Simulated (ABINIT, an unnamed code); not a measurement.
# How the form of the self-energy moves the gap of CdSe (Cadmoselite)

How much does the gap of CdSe (Cadmoselite) depend on the approximation to the self-energy?

Calculated with ABINIT 10.8.3; PBE and many-body steps on it, plane waves.

The database entry behind the starting cell differs from later determinations by our own check (inner coordinate of an old entry), so it need not match the best structure at ambient conditions.

### 1. Set-up

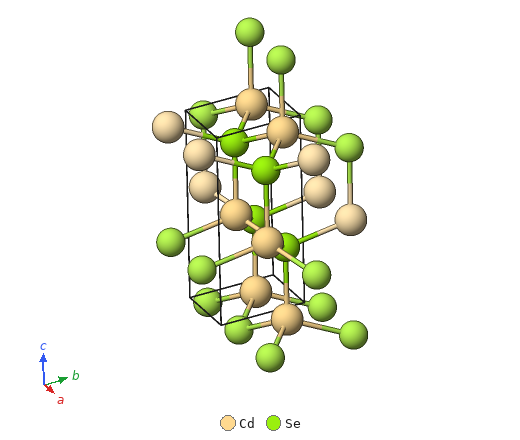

The cell as given, slightly off an axis (cadmium orange, selenium green). 2×1×1 cells are drawn. Some periodic images of atoms are drawn too.

The cell and positions come from the Crystallography Open Database and are kept as given unless a step says otherwise.

### 2. Empty states on the mesh, 3×3×2 mesh, 415 bands

This step: ABINIT 10.8.3; DFT, PBE, plane waves, norm-conserving pseudopotentials.

The sums over transitions need many empty states on a uniform mesh; this step solves for them.

File run.abi:

```
acell 3*1.0 Angstrom
rprim 
  4.300000000016 -0.000000000004 0.000000000000
  -2.150000000005 3.723909236288 0.000000000000
  0.000000000000 0.000000000000 7.020000000000
ntypat 2
znucl 48 34
natom 4
typat 1 1 2 2
xred 
  0.333333333333 0.666666666667 0.000000000000
  0.666666666667 0.333333333333 0.500000000000
  0.333333333333 0.666666666667 0.385000000000
  0.666666666667 0.333333333333 0.885000000000
pp_dirpath "pseudos"
pseudos "Cd.upf, Se.upf"
ecut 48
ngkpt 3 3 2
nshiftk 1
shiftk 0 0 0
kptopt 1
chksymbreak 0
iscf -2
irdden 1
istwfk *1
nband 415
nbdbuf 36
tolwfr 1e-09
nstep 60
prtvol 0
indata_prefix "in"
outdata_prefix "out"
tmpdata_prefix "tmp"
```

Launch:

```console
$ OMP_NUM_THREADS=1 mpirun -n 4 abinit run.abi > log
```

Numbers of over 12 decimals in the logs are rounded to 6 here.

The log of the run:

```text
.Version 10.8.3 of ABINIT. v10.8.2 released Aug 2026.

 Symmetries : space group P6_3 m c (#186); Bravais hP (primitive hexag.)
[... echo of the input left out ...]
== DATASET  1 ==================================================================
-   mpi_nproc: 4, omp_nthreads: 1 (-1 if OMP is not activated)

--- !DatasetInfo
iteration_state: {dtset: 1, }
dimensions: {natom: 4, nkpt: 6, mband: 415, nsppol: 1, nspinor: 1, nspden: 1, mpw: 12066, }
cutoff_energies: {ecut:  48.0, pawecutdg:  -1.0, }
[...]
4.44977    4.44977    4.47112    4.49566    4.49566    4.49728    4.49728    4.50096
   4.51032    4.52491    4.53855    4.53855    4.56916    4.56920    4.57701    4.58766
   4.58776    4.62124    4.62565    4.62665    4.65858    4.67960    4.68963
 prteigrs : prtvol=0 or 1, do not print more k-points.

== END DATASET(S) ==============================================================
================================================================================

 -outvars: echo values of variables after computation  --------
            nband         415
             nkpt           6
          spgroup         186
 [... the other variables as echoed above ...]

 Calculation completed.
```

The job ended after 15 min (4 MPI ranks of Intel Xeon Platinum 8375C at 2.90GHz (Ice Lake), shared host; peak memory 0.92 GiB; 59 min of CPU time).

This step gave:

```
gap                                                           : 0.6773 eV
k of the valence top                                          : 0, 0, 0
k of the conduction bottom                                    : 0, 0, 0
least direct gap                                              : 0.6773 eV
k points computed                                             : 6
lowest point of the top converged band, above the valence top : 112.1664 eV
```

On this mesh the gap is 0.677 eV.

The density comes from a self-consistent run that is not shown.

### 3. Screening, 3×3×2 mesh, 180 bands, screening to 141.5 eV

The RPA dielectric matrix is built and inverted for each q.

This step: RPA screening on PBE, plane waves, norm-conserving pseudopotentials.

run.abi: that of step 2 with these lines changed.

```diff
@@ -22,10 +22,11 @@
 chksymbreak 0
-iscf -2
-irdden 1
 istwfk *1
-nband 415
-nbdbuf 36
-tolwfr 1e-09
-nstep 60
-prtvol 0
+occopt 1
+irdwfk 1
+optdriver 3
+nband 180
+ecuteps 5.2
+inclvkb 2
+awtr 1
+symchi 1
 indata_prefix "in"
```

The log of the run:

```text
.Version 10.8.3 of ABINIT. v10.8.2 released Aug 2026.

 Symmetries : space group P6_3 m c (#186); Bravais hP (primitive hexag.)
[... echo of the input left out ...]
== DATASET  1 ==================================================================
-   mpi_nproc: 4, omp_nthreads: 1 (-1 if OMP is not activated)

--- !DatasetInfo
iteration_state: {dtset: 1, }
dimensions: {natom: 4, nkpt: 6, mband: 180, nsppol: 1, nspinor: 1, nspden: 1, mpw: 12066, }
cutoff_energies: {ecut:  48.0, pawecutdg:  -1.0, }
electrons: {nelect:   8.80000000E+01, charge:   0.00000000E+00, occopt:   1.00000000E+00, tsmear:   1.00000000E-02, }

 SCREENING: Calculation of the susceptibility and dielectric matrices

 Based on a program developped by R.W. Godby, V. Olevano, G. Onida, and L. Reining.
 Incorporated in ABINIT by V. Olevano, G.-M. Rignanese, and M. Torrent.
.Using double precision arithmetic ; gwpc =  8

[... cell and pseudopotentials left out ...]
--------------------------------------------------------------------------------

 ==== K-mesh for the wavefunctions ====
 Number of points in the irreducible wedge :     6
[... list of points left out ...]
 Together with 12 symmetry operations and time-reversal symmetry
 yields    18 points in the full Brillouin Zone.

 ==== Q-mesh for the screening function ====
 Number of points in the irreducible wedge :     6
[... list of points left out ...]
 Together with 12 symmetry operations and time-reversal symmetry
 yields    18 points in the full Brillouin Zone.

 setmesh: FFT mesh size selected  =    30x   30x   60
          total number of points  =        54000

 vcoul_init : cutoff-mode = AUXILIARY_FUNCTION
 q-points for optical limit:   1
     1)      0.000010    0.000020    0.000030

- screening: taking advantage of time-reversal symmetry
- Maximum band index for partially occupied states nbvw = 44
- Remaining bands to be divided among processors   nbcw = 136
- Number of bands treated by each node ~34

 Number of electrons calculated from density =   88.0000; Expected =   88.0000
 average of density, n =  0.116006
 r_s =    1.2720
 omega_plasma =   32.8546 [eV]

 calculating chi0 at frequencies [eV] :
  1    0.000000E+00    0.000000E+00
  2    0.000000E+00    3.285461E+01

--------------------------------------------------------------------------------
  q-point number  1        q = ( 0.000000, 0.000000, 0.000000) [r.l.u.]
--------------------------------------------------------------------------------
[... chi0 elements left out ...]
 For q-point:  0.000010 0.000020 0.000030
  dielectric constant =  49.4029
  dielectric constant without local fields =  51.7957

  Average fulfillment of the sum rule on Im[epsilon] for q-point    1 :     40.63  [%]
[... wings left out ...]
  q-point number  2        q = ( 0.333333, 0.000000, 0.000000) [r.l.u.]
--------------------------------------------------------------------------------
[... chi0 elements left out ...]
  Average fulfillment of the sum rule on Im[epsilon] for q-point    2 :     43.77  [%]

 [... 4 further q-points ...]
```

Elapsed: 2.8 min, on 4 MPI ranks; peak memory 2.4 GiB.

This step gave:

- ε∞ with local fields, on this mesh, along the program's q direction: 49.40
- the same without local fields: 51.80
- plasma frequency: 32.85 eV
- plane waves in the screening matrix: 403

Local fields lower ε∞ by 5 %. On a Γ-centred mesh this coarse the value itself is usually too large, while a short band sum pulls it down.

### 4. G0W0, Godby-Needs plasmon pole

The self-energy is evaluated for the states that the input lists, and the levels follow from it, in one-shot runs by the linearised quasiparticle equation.

This step: G0W0 on PBE, plane waves, norm-conserving pseudopotentials.

run.abi: that of step 3 with these lines changed.

```diff
@@ -25,8 +25,15 @@
 irdwfk 1
-optdriver 3
+optdriver 4
 nband 180
+gwcalctyp 0
+ecutsigx 48
+symsigma 1
+nkptgw 1
+kptgw 
+  0.0000000000 0.0000000000 0.0000000000
+bdgw 
+  43 46
 ecuteps 5.2
-inclvkb 2
-awtr 1
-symchi 1
+irdscr 1
+ppmodel 1
 indata_prefix "in"
```

The log of the run:

```text
.Version 10.8.3 of ABINIT. v10.8.2 released Aug 2026.

 Symmetries : space group P6_3 m c (#186); Bravais hP (primitive hexag.)
[... echo of the input left out ...]
== DATASET  1 ==================================================================
-   mpi_nproc: 4, omp_nthreads: 1 (-1 if OMP is not activated)

--- !DatasetInfo
iteration_state: {dtset: 1, }
dimensions: {natom: 4, nkpt: 6, mband: 180, nsppol: 1, nspinor: 1, nspden: 1, mpw: 12066, }
cutoff_energies: {ecut:  48.0, pawecutdg:  -1.0, }
electrons: {nelect:   8.80000000E+01, charge:   0.00000000E+00, occopt:   1.00000000E+00, tsmear:   1.00000000E-02, }

 SIGMA: Calculation of the GW corrections

 Based on a program developped by R.W. Godby, V. Olevano, G. Onida, and L. Reining.
 Incorporated in ABINIT by V. Olevano, G.-M. Rignanese, and M. Torrent.
.Using double precision arithmetic ; gwpc =  8

[... cell and pseudopotentials left out ...]
--------------------------------------------------------------------------------

 ==== K-mesh for the wavefunctions ====
 Number of points in the irreducible wedge :     6
[... list of points left out ...]
 Together with 12 symmetry operations and time-reversal symmetry
 yields    18 points in the full Brillouin Zone.

 ==== Q-mesh for screening function ====
 Number of points in the irreducible wedge :     6
[... list of points left out ...]
 Together with 12 symmetry operations and time-reversal symmetry
 yields    18 points in the full Brillouin Zone.

 vcoul_init : cutoff-mode = AUXILIARY_FUNCTION
 q-points for optical limit:   1
     1)      0.000010    0.000020    0.000030
 setmesh: FFT mesh size selected  =    45x   45x   90
          total number of points  =       182250

 Number of electrons calculated from density =   88.0000; Expected =   88.0000
 average of density, n =  0.116006
 r_s =    1.2720
 omega_plasma =   32.8546 [eV]

 === KS Band Gaps ===
  >>>> For spin  1
   Minimum direct gap =   0.6773 [eV], located at k-point      :   0.0000  0.0000  0.0000
   Fundamental gap    =   0.6773 [eV], Top of valence bands at :   0.0000  0.0000  0.0000
                                       Bottom of conduction at :   0.0000  0.0000  0.0000
 SIGMA fundamental parameters:
 PLASMON POLE MODEL  1
 number of plane-waves for SigmaX                12065
 number of plane-waves for SigmaC and W            403
 number of plane-waves for wavefunctions         12065
 number of bands                                   180
 number of independent spin polarizations            1
 number of spinorial components                      1
 number of k-points in IBZ                           6
 number of q-points in IBZ                           6
 number of symmetry operations                      12
 number of k-points in BZ                           18
 number of q-points in BZ                           18
 number of frequencies for dSigma/dE                 9
 frequency step for dSigma/dE [eV]                0.25
 number of omega for Sigma on real axis              0
 max omega for Sigma on real axis  [eV]           0.00
 zcut for avoiding poles [eV]                     0.10

 EPSILON^-1 parameters (SCR file):
 dimension of the eps^-1 matrix on file            403
 dimension of the eps^-1 matrix used               403
 number of plane-waves for wavefunctions         12065
 number of bands                                   180
 number of q-points in IBZ                           6
 number of frequencies                               2
 number of real frequencies                          1
 number of imag frequencies                          1

 matrix elements of self-energy operator (all in [eV])

 Perturbative Calculation

--- !SelfEnergy_ee
iteration_state: {dtset: 1, }
kpoint     : [   0.000,    0.000,    0.000, ]
spin       : 1
KS_gap     :    0.677
QP_gap     :    1.208
Delta_QP_KS:    0.531
data: !SigmaeeData |
     Band     E0 <VxcDFT>   SigX SigC(E0)      Z dSigC/dE  Sig(E)    E-E0       E
       43   4.910 -16.037 -18.551   2.223   0.796  -0.257 -16.269  -0.231   4.679
       44   4.910 -16.037 -18.551   2.223   0.796  -0.257 -16.269  -0.231   4.679
       45   5.587 -11.851  -8.051  -3.433   0.818  -0.223 -11.551   0.300   5.887
       46   6.999 -11.502  -7.255  -3.759   0.818  -0.222 -11.102   0.400   7.399

== END DATASET(S) ==============================================================
================================================================================

 -outvars: echo values of variables after computation  --------
           etotal      0.0000000000E+00
            nband         180
             nkpt           6
          spgroup         186
 [... the other variables as echoed above ...]

 Calculation completed.
```

Wall time 14 s (4 MPI ranks); peak memory 1.9 GiB; 54 s of CPU time.

Numbers from this step:

```
G0W0 gap on the points computed              : 1.208 eV
starting gap on the mesh                     : 0.6773 eV
k of the valence top                         : 0, 0, 0
k of the conduction bottom                   : 0, 0, 0
Z at the valence top                         : 0.796
Z at the conduction bottom                   : 0.818
least direct G0W0 gap on the computed points : 1.208 eV
```

The gap on the mesh goes from 0.68 eV to 1.21 eV, a correction of +0.53 eV.

### 5. G0W0, Engel-Farid plasmon pole

run.abi: that of step 4 with these lines changed.

```diff
@@ -37,3 +37,3 @@
 irdscr 1
-ppmodel 1
+ppmodel 4
 indata_prefix "in"
```

The log of the run:

```text
.Version 10.8.3 of ABINIT. v10.8.2 released Aug 2026.

 Symmetries : space group P6_3 m c (#186); Bravais hP (primitive hexag.)
[... echo of the input left out ...]
== DATASET  1 ==================================================================
-   mpi_nproc: 4, omp_nthreads: 1 (-1 if OMP is not activated)

--- !DatasetInfo
iteration_state: {dtset: 1, }
dimensions: {natom: 4, nkpt: 6, mband: 180, nsppol: 1, nspinor: 1, nspden: 1, mpw: 12066, }
cutoff_energies: {ecut:  48.0, pawecutdg:  -1.0, }
electrons: {nelect:   8.80000000E+01, charge:   0.00000000E+00, occopt:   1.00000000E+00, tsmear:   1.00000000E-02, }

 SIGMA: Calculation of the GW corrections

 Based on a program developped by R.W. Godby, V. Olevano, G. Onida, and L. Reining.
 Incorporated in ABINIT by V. Olevano, G.-M. Rignanese, and M. Torrent.
.Using double precision arithmetic ; gwpc =  8

[... cell and pseudopotentials left out ...]
--------------------------------------------------------------------------------

 ==== K-mesh for the wavefunctions ====
 Number of points in the irreducible wedge :     6
[... list of points left out ...]
 Together with 12 symmetry operations and time-reversal symmetry
 yields    18 points in the full Brillouin Zone.

 ==== Q-mesh for screening function ====
 Number of points in the irreducible wedge :     6
[... list of points left out ...]
 Together with 12 symmetry operations and time-reversal symmetry
 yields    18 points in the full Brillouin Zone.

 vcoul_init : cutoff-mode = AUXILIARY_FUNCTION
 q-points for optical limit:   1
     1)      0.000010    0.000020    0.000030
 setmesh: FFT mesh size selected  =    45x   45x   90
          total number of points  =       182250

 Number of electrons calculated from density =   88.0000; Expected =   88.0000
[...]
number of k-points in IBZ                           6
 number of q-points in IBZ                           6
 number of symmetry operations                      12
 number of k-points in BZ                           18
 number of q-points in BZ                           18
 number of frequencies for dSigma/dE                 9
 frequency step for dSigma/dE [eV]                0.25
 number of omega for Sigma on real axis              0
 max omega for Sigma on real axis  [eV]           0.00
 zcut for avoiding poles [eV]                     0.10

 EPSILON^-1 parameters (SCR file):
 dimension of the eps^-1 matrix on file            403
 dimension of the eps^-1 matrix used               403
 number of plane-waves for wavefunctions         12065
 number of bands                                   180
 number of q-points in IBZ                           6
 number of frequencies                               2
 number of real frequencies                          1
 number of imag frequencies                          1

 matrix elements of self-energy operator (all in [eV])

 Perturbative Calculation

--- !SelfEnergy_ee
iteration_state: {dtset: 1, }
kpoint     : [   0.000,    0.000,    0.000, ]
spin       : 1
KS_gap     :    0.677
QP_gap     :    1.149
Delta_QP_KS:    0.472
data: !SigmaeeData |
     Band     E0 <VxcDFT>   SigX SigC(E0)      Z dSigC/dE  Sig(E)    E-E0       E
       43   4.910 -16.037 -18.551   2.069   0.799  -0.251 -16.393  -0.355   4.555
       44   4.910 -16.037 -18.551   2.069   0.799  -0.251 -16.393  -0.355   4.555
       45   5.587 -11.851  -8.051  -3.658   0.821  -0.218 -11.734   0.116   5.704
       46   6.999 -11.502  -7.255  -3.914   0.819  -0.221 -11.229   0.273   7.272

== END DATASET(S) ==============================================================
================================================================================

 -outvars: echo values of variables after computation  --------
           etotal      0.0000000000E+00
            nband         180
             nkpt           6
          spgroup         186
 [... the other variables as echoed above ...]

 Calculation completed.
```

Run time: 11 s. Hardware: 4 MPI ranks; peak memory 1.8 GiB.

Numbers from this step:

```yaml
g0w0_gap_on_the_points_computed: 1.149 eV
starting_gap_on_the_mesh: 0.6773 eV
k_of_the_valence_top: 0, 0, 0
k_of_the_conduction_bottom: 0, 0, 0
z_at_the_valence_top: 0.799
z_at_the_conduction_bottom: 0.821
least_direct_g0w0_gap_on_the_computed_points: 1.149 eV
```

Against G0W0 in ABINIT (3×3×2 mesh, 180 bands, screening to 141.5 eV, Godby-Needs plasmon pole), the gap moves by −0.059 eV.

(Continued in part 2 of 2.)

[Paths, hosts, dates, memory and timing lines, banners, echoed tables and standing remarks are left out of the program output.]

[Logs are printed without paths, hosts, clocks, repeated set-up lines and the standing remarks that a program may print on its own settings, such as how far it seeks lower states.]

[Runs of the session that timed out or met a known fault of the program may be left out.]

[Hosts, paths, dates, database ids (printed as entryN), source tags and the programs' standing remarks are cut or masked in the printed files.]

[G0W0 gaps are taken among the corrected bands and points alone; a level outside them can change the order at an edge.]

[Where the unnamed code stands beside ABINIT at settings called matched, ABINIT's density can come from a denser mesh and the files from another edition; pairs whose starting gaps differed by over 0.03 eV were left out, so agreement reads better than it is.]
